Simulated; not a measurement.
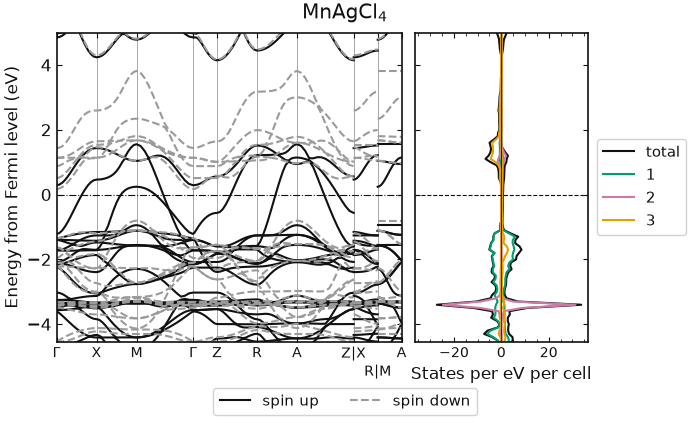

Band structure and density of states. Energies are counted from the Fermi level. The partial curves are projected on Löwdin-orthogonalised atomic shells. Spin-down states are drawn negative.

System: MnAgCl₄, space group P4/mmm (No. 123), 6 atoms in the cell.

Level of theory: DFT PBE, scalar-relativistic, plane waves, PAW, spin-polarised, 8×8×6 k mesh, 420 eV cutoff.

### Assign each number in the legend. The candidates: Ag, Cl, Mn.

1 is Cl; 2 is Ag; 3 is Mn.

### Metal or insulator? Look at both spins.

A half-metal: spin-up bands cross the Fermi level, while the spin-down bands leave a gap of 0.98 eV along the path around it. The cell's moment is 4.0 μB, a whole number as a half-metal requires.

The structure is an invented one, so it need not be a known or stable phase.

The run behind this (6 atoms in its input, 3 SCF iterations) took 3.5 min of wall time on one thread of Arm Neoverse V1, with a peak memory of 1 GiB. The host was shared with other jobs. The program was a development build.
